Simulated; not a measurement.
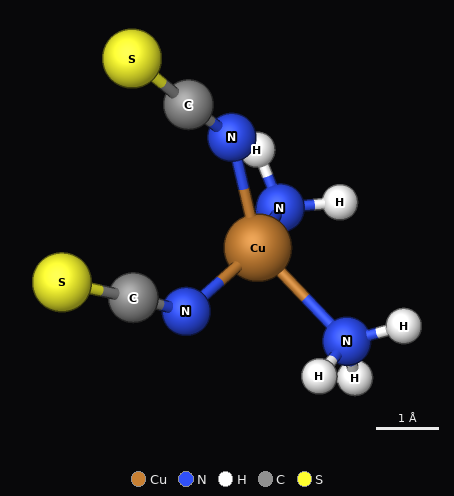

*The input geometry (ball-and-stick view, seen at a tilt). Sticks mark near contacts.*

Bond lengths as drawn: Cu–N 1.92 to 2.11 Å, C–N 1.20 Å, C–S 1.60 Å and H–N 1.02 Å.

## Single-point calculation, with input and output: C₂H₆CuN₄S₂

System: C₂H₆CuN₄S₂ (cis-Cu(NH3)2(NCS)2), multiplicity 2.
Method: UKS PBE0-D4/def2-SVP.

The geometry comes from this level: r2SCAN-D4/def2-SVP.

### Input file
```yaml
crystal:
  periodic: [false, false, false]
  atoms:
    - {symbol: Cu, position_ang: [0.135414, 0.151087, -0.006872]}
    - {symbol: N, position_ang: [2.171496, 0.189171, 0.548664]}
    - {symbol: H, position_ang: [2.403457, 0.440292, 1.512214]}
    - {symbol: H, position_ang: [2.823329, 0.695350, -0.054402]}
    - {symbol: H, position_ang: [2.374047, -0.808063, 0.433955]}
    - {symbol: N, position_ang: [-0.065790, 2.150437, -0.656320]}
    - {symbol: H, position_ang: [-1.076768, 2.246734, -0.526344]}
    - {symbol: H, position_ang: [0.140919, 2.368725, -1.633234]}
    - {symbol: H, position_ang: [0.375367, 2.877783, -0.089935]}
    - {symbol: N, position_ang: [-1.670126, 0.190940, 0.648134]}
    - {symbol: C, position_ang: [-2.557277, -0.603021, 0.806980]}
    - {symbol: S, position_ang: [-3.763812, -1.626522, 1.043944]}
    - {symbol: N, position_ang: [0.337325, -1.670524, -0.584237]}
    - {symbol: C, position_ang: [-0.364236, -2.642587, -0.658471]}
    - {symbol: S, position_ang: [-1.263354, -3.959820, -0.784078]}
basis:
  gaussian: {orbitals: def2-SVP, initial_orbitals: start.molden}
magnetization: {spin_polarized: true, initial_magnetization: 1}
hamiltonian: {xc: pbe0, dispersion: d4}
scf: {omitted_lower_state_checks: [starts]}
output: {orbitals: {seedname: orbitals}}
```

Run as:
```bash
dft run in.yaml --threads 4 --pin off --events-out ev --progress --plain --max-ram 6963MiB
```

### What the program printed
```
Functional definition: PBE0
  name "PBE0"
  cite "Adamo & Barone, J. Chem. Phys. 110, 6158 (1999) doi:10.1063/1.478522"
  cite "Perdew, Burke & Ernzerhof, Phys. Rev. Lett. 77, 3865 (1996) doi:10.1103/PhysRevLett.77.3865"
  parent pbe
  parameter a = 0.25
  parameter kappa = 0.804
  parameter beta = 0.06672455060314922
  exchange = (1 - a)*pbe_x(kappa = kappa, mu = beta*pi^2/3) + a*exact_x
  correlation = pbe_c(beta = beta)
these checks for a lower state are left out or cut short: starts
1844 factors; integrals over basis functions are off by at most 1.1e-3 eV
mean field evaluation 1: about -74401.4045 eV, gradient 8.5e0 eV
mean field evaluation 2: about -74401.7029 eV, gradient 3.0e-1 eV
mean field evaluation 4: about -74402.1429 eV, gradient 3.7e-3 eV
mean field -74402.14287458 eV, -2734.2283190571 hartree, gradient 6.0e-5 eV, S^2 0.759363; 0 other end points of the search recorded, 0 dependent functions left out
reference -74402.14291922 eV, -2734.2283206977 hartree; 54, 53 occupied and 127, 128 virtual orbitals, 1844 factors
Total energy: -74402.56800178 eV, -2734.2439421934 hartree
Checks for a lower state left out: starts
```

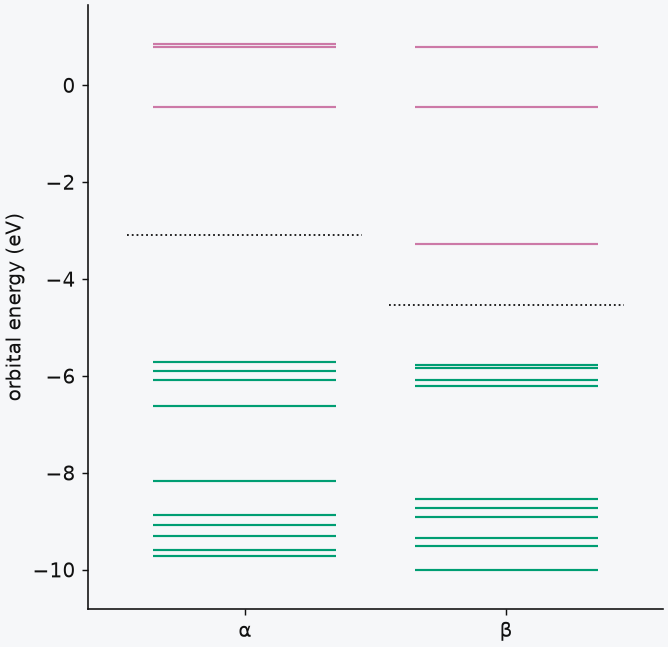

*Orbital energies near the frontier for α and β spins; the dotted line parts filled from empty levels, and levels within 0.02 eV of each other stand side by side.*

α: highest filled −5.71 eV, lowest empty −0.46 eV, 5.25 eV apart; β: highest filled −5.78 eV, lowest empty −3.28 eV, 2.50 eV apart.

### Key numbers

| quantity | value |
| --- | --- |
| outcome | converged |
| total energy | −74402.5680 eV |
| mean-field energy | −74402.1429 eV |
| dispersion energy | −0.4251 eV |
| ⟨S²⟩ | 0.759 |
| SCF solution under orbital rotations | stable |
| HOMO (either spin) | −5.71 eV |
| LUMO (either spin) | −3.28 eV |
| hardware | 4 threads of Arm Neoverse V2, 23 GiB of memory available, shared host |
| wall time | 9 s (CPU time 34 s) |
| peak memory | 0.84 GiB |
